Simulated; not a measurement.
# LaF3 after a short run at 300 K: unfolded bands, part 3 of 3

How much of the parent's band structure survives atomic motion in LaF3 after a short run at 300 K? Spin–orbit coupling is left out of the bands unless a step names it.

DFT, LDA+U, plane-wave PAW, default files, scalar-relativistic.

So far, gap on the k-mesh (eV): step 3 (effective bands) 5.19.

## (4) The host crystal

System of this step: LaF3. Symmetry: I4/mmm, No. 139, tetragonal system. Conventional cell: a = 3.769 Å, b = 3.769 Å, c = 6.576 Å, α = 90.00°, β = 90.00°, γ = 90.00°. Nearest to La lie 12 F at 2.50 to 2.67 Å. Nearest to F lie 8 F at 2.50 Å and 4 La at 2.67 Å. Nearest to F lie 4 La at 2.50 Å and 4 F at 2.50 Å. Farther neighbours and most contacts between anions are not listed.

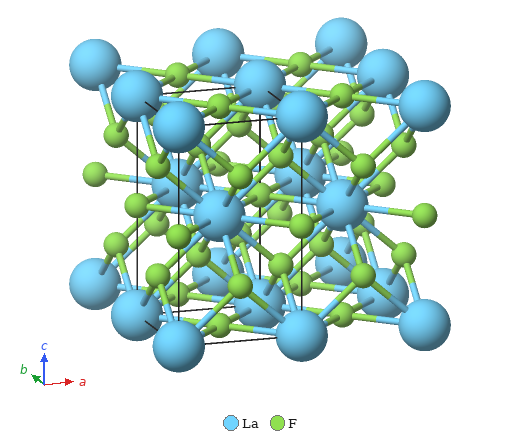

The cell of this step (lanthanum blue, fluorine green). 2×2×1 conventional cells are drawn. Some periodic images of atoms are drawn too.

The perfect host is the reference for the supercell.

input.yaml reads:

```yaml
crystal:
  lattice:
    - [-1.8845, 1.8845, 3.288]
    - [1.8845, -1.8845, 3.288]
    - [1.8845, 1.8845, -3.288]
  atoms:
    - { symbol: La, position: [0.0, 0.0, 0.0] }
    - { symbol: F, position: [0.5, 0.5, 0.0] }
    - { symbol: F, position: [0.75, 0.25, 0.5] }
    - { symbol: F, position: [0.25, 0.75, 0.5] }
kpoints:
  mp_grid: { grid: [10, 10, 10] }
  band_path:
    path:
      - [0.0, 0.0, 0.0]
      - [0.0, 0.0, 0.5]
      - [0.25, 0.25, 0.25]
      - [0.0, 0.5, 0.0]
      - [0.0, 0.0, 0.0]
      - [0.5, 0.5, -0.5]
      - [0.332124, 0.667876, -0.332124]
    npoints: 11
scf:
  occupations: { method: fermi_dirac, width: 0.02 }
  n_extra_bands: 12
hamiltonian:
  xc: lda
  pseudopotentials: { kind: paw }
  hubbard: [{ species: La, l: f, u_eff: 6 }]
output:
  forces: true
  stress: true
  dos:
    projected: true
    de: 0.05
    e_range: [-30, 12]
    nscf_kmesh: { grid: [14, 14, 14] }
  fatbands: true
```

Run with:

```console
dft run input.yaml --threads 4 --pin off --max-ram 12288MiB --backend cpu --events-out ev --progress --plain --runs-dir out
```

Numbers of over 12 decimals in the logs are rounded to 6 here.

The log of the run:

```text
[...]
Crystal: 4 atoms, lattice volume = 46.707 Å³
Basis set: ecut = 420 eV, 903 PW (Γ)
Bands: 28, of which v1, the nominal top of the filled ones, is band 16 counted from 1 (15 counted from 0)
Symmetry: 16 space group operations
[...]
k-points: 102 of 1000
[...]
SCF iter   1: F=—  HF=-8466.541065 eV  |F-HF|=—  |Δ(HF+E_count)|=         —  Δρ=1.24e-1  dr2=6.14e0  ethr=3.10e-3  ⟨swp⟩=6.0  Hψ=11653  notcnv=0
[...]
SCF iter   8: F=-8464.967040 eV  HF=-8464.967040 eV  |F-HF|=8.37e-8  |Δ(HF+E_count)|=   1.36e-7  Δρ=1.16e-5  dr2=8.90e-8  ethr=3.13e-10  ⟨swp⟩=10.3  Hψ=14000  notcnv=0
SCF 1 converged in 8 iterations: F = -8464.967040 eV  dr2 = 8.90e-8
[...]
SCF converged after 8 iterations
Free energy (F): -8464.967040 eV
[...]
Internal energy: -8464.967040 eV  (E = F + TS)
E sigma→0 (E₀):  -8464.967040 eV
Fermi energy:    11.412625 eV
[...]
--- Stress (GPa, compression-positive) ---
        1.406898       0.000000       0.000000
        0.000000       1.406898       0.000000
       -0.000000      -0.000000       0.907812
  P = ⅓ Tr σ = 1.2405 GPa (12.405 kbar)
--- Band table (eV; the first three rows and the last of 102) ---
  k-point 0: bands = [... 12 lower, 6.5028, 8.4189, 8.4189, 8.7099, 14.5836, 16.3218, 16.8265, 16.8980, ... 8 higher]
  k-point 1: bands = [... 12 lower, 6.6618, 8.0919, 8.3913, 8.6465, 14.8793, 16.5752, 16.7569, 16.8259, ... 8 higher]
  k-point 2: bands = [... 12 lower, 7.0390, 7.4314, 8.3114, 8.5158, 15.4473, 16.6875, 16.8196, 16.8262, ... 8 higher]
  k-point 101: bands = [... 12 lower, 7.0878, 7.8422, 7.8604, 7.8604, 14.0456, 15.2120, 16.7215, 16.7948, ... 8 higher]
Occupation matrices written to <dir>
```

It took 4 s on 4 threads of AMD EPYC 9R14 (Zen 4), shared host; peak memory 0.61 GiB.

Numbers from this step:

| Item | Value |
| --- | --- |
| free energy | -8464.9670 eV |
| Fermi energy | 11.41 eV |
| symmetry operations | 16 |
| pressure | 1.241 GPa |
| gap on the k-mesh | 5.298 eV |
| gap on the path | 5.298 eV |
| least direct gap on the path | 5.874 eV |
| valence top on path | 0 eV |

The electronic bands at the labelled points (eV, zero at the valence-band maximum; v1 is the highest filled band, c1 the lowest empty one):

```csv
point,v4,v3,v2,v1,c1
Γ,-2.25,-0.33,-0.33,-0.04,5.84
X,-1.25,-1.13,-0.47,0.00,7.43
P,-1.28,-0.89,-0.89,-0.14,7.43
N,-1.73,-1.30,-1.06,-0.21,7.60
Γ,-2.25,-0.33,-0.33,-0.04,5.84
M,-1.66,-0.91,-0.89,-0.89,5.30
S,-1.92,-1.02,-0.73,-0.31,6.98
```

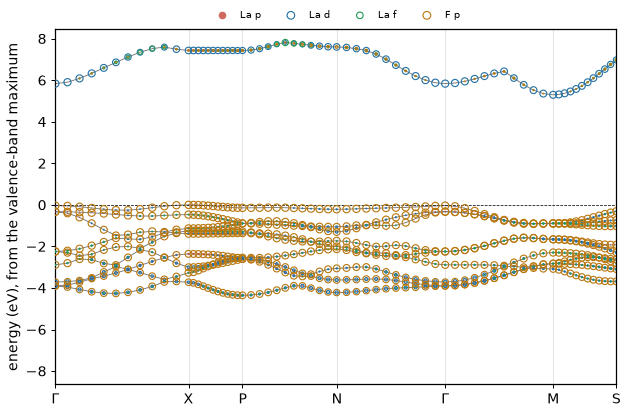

Electronic bands along the path; dots are coloured as in the legend, and their area grows with the weight.

The DOS has structure finer than the step of the table below, so its rows give means over 2 eV, whole bins alone (the curve runs from -22.8 to 8.70 eV). Peaks (eV: height): total -20.9: 9.23, -13.0: 10.8, -0.2: 9.41, 8.2: 41.6; F 2p -2.4: 5.24, -1.8: 5.31, -1.0: 8.14, -0.2: 9.22; La 5p -13.0: 10.00, -12.6: 6.90; La 5d -3.5: 0.737, 7.6: 2.94; La 6p -2.5: 0.252, -1.8: 0.144, -1.0: 0.0750, -0.1: 0.0403.

The DOS by E, zero at the valence-band maximum; means over each step; 7 of 8 lines; values in states/eV/cell:

```csv
E (eV),total,F 2p,La 5p,La 5d,La 6p,F 2s,La 6s
-20,2.73,0.00943,0.0548,0.169,0,2.41,0.0773
-18,0.00124,0,0,2.6e-5,0,0.00119,1.7e-5
-16,0,0,0,0,0,0,0
-14,1.04,0.0660,0.955,0.00523,0,0.0131,4.0e-4
-12,1.96,0.0735,1.80,0.00573,0,0.0780,0.00130
-10,0,0,0,0,0,0,0
-8,0,0,0,0,0,0,0
-6,0,0,0,0,0,0,0
-4,2.39,1.99,0,0.283,0.0379,0.0151,0.0437
-2,4.29,3.93,0,0.166,0.0991,0.0147,0.0258
0,2.31,2.23,0,0.0405,0.0175,0.00484,0.00432
2,0,0,0,0,0,0,0
4,0,0,0,0,0,0,0
6,0.374,0.0193,0,0.304,0.00108,0.0165,0.00167
```

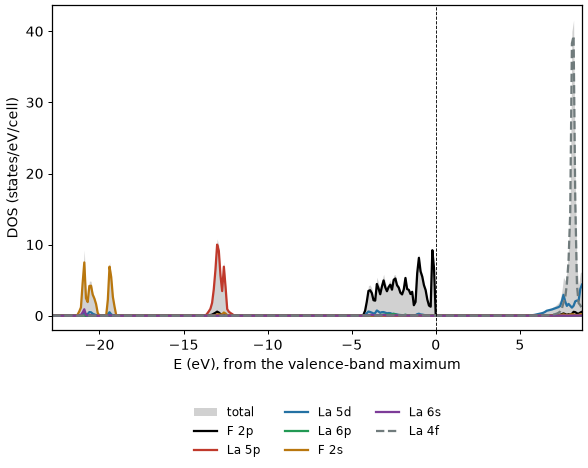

DOS, plotted against E.

The spectra weight each projected shell by its atomic cross section (Dirac–Hartree–Slater) and angular factor, for linear light with the analyser at 54.7° from the polarisation. Broadening, on top of any smearing of the DOS itself: a Gaussian of 0.6 eV and a Lorentzian of 0.1 eV plus 0 times the binding energy (full widths), Fermi edge at 300 K. Curves are cut 10 eV under the photon energy, above any shell that the free atom's threshold puts out of reach, or at the lower edge of the window: 11.2 eV at 21.2 eV, 22.8 eV at 150 eV, 22.8 eV at 1486.7 eV, 22.8 eV at 5414.7 eV and 22.8 eV at 5950 eV. Dipole terms alone, which is rough above 3 keV; no background, satellites or final-state effects.

How the area divides among the shells (%):

```csv
shell,21.2 eV,150 eV,1486.7 eV,5414.7 eV,5950 eV
La 5p,0.0,4.9,44.6,69.4,70.7
La 5d,9.2,0.3,4.5,2.6,2.4
La 4f,0.1,2.4,0.7,0.1,0.1
F 2s,0.0,24.5,39.4,25.3,24.4
F 2p,90.6,67.8,10.5,1.9,1.7
```

Cross sections used, in Mb an electron:

```csv
shell,21.2 eV,150 eV,1486.7 eV,5414.7 eV,5950 eV
La 5p,-,0.034,0.0016,1.1e-4,8.5e-5
La 5d,3.4,0.0094,6.5e-4,1.6e-5,1.2e-5
La 4f,0.28,0.58,8.8e-4,4.8e-6,3.1e-6
F 2s,-,0.17,0.0014,4.0e-5,3.0e-5
F 2p,2.0,0.16,1.3e-4,1.0e-6,6.9e-7
```

At this level the gap is 5.30 eV on the path.

## (5) Outcome

```
least gap of the main run, on its meshes and path                                                       : 5.19 eV
valence top among the solved points                                                                     : 0.00 eV, weight 0.59 at (0.00, 0.00, 0.50) of the small cell's zone
conduction bottom among the solved points                                                               : 5.19 eV, weight 0.96 at (0.50, 0.50, 0.50) of the small cell's zone
weight of the stored levels near the edges (6 eV each way at most) held by levels of under half a state : 55 %, in 32.3 levels a point
strongest listed peak within 13 eV of the zero, at 1486.7 eV                                            : 3.4 eV binding, mostly F 2p
strongest listed peak within 13 eV of the zero, at 21.2 eV                                              : 2.6 eV binding, mostly F 2p
```

**Reading.** In LaF3 after a short run at 300 K, 17 % of the unfolded weight of the stored levels near the edges (6 eV each way at most) lies in levels of weight 0.8 or more, which follow one band of the small cell, and 55 % in levels under 0.5 (counting the strongest levels, 40 or so a point); close or degenerate levels can share a band's weight without a visible splitting, and the cell has a gap of 5.19 eV. At 21.2 eV the valence spectrum has its highest listed peaks within 10.8 eV at 1.2 eV (F 2p), 1.9 eV (F 2p), 2.6 eV (F 2p) and 3.3 eV (F 2p). The shell named is the one with most of the intensity, cross sections included, not always the one with most states there. Spin–orbit coupling is left out, which matters for the heavy atoms here. Semilocal Kohn–Sham gaps are too small. Point labels of the unfolded spectra are those of the small cell's ideal zone; band tables of other cells use their own zones, and a strained cell shifts the points a little. One cell of 16 atoms and one direction of each star were sampled; over many such cells the split levels would merge into broadened bands.

[Logs are printed without paths, hosts, clocks, repeated set-up lines and the standing remarks that a program may print on its own settings, such as how far it seeks lower states.]

[Hosts, paths, dates, database ids (printed as entryN), source tags and the programs' standing remarks are cut or masked in the printed files.]

[Maps of the electrostatic potential energy from the program leave out the sawtooth potential of an applied field or a dipole correction, so their vacuum need not be flat; work functions include it.]
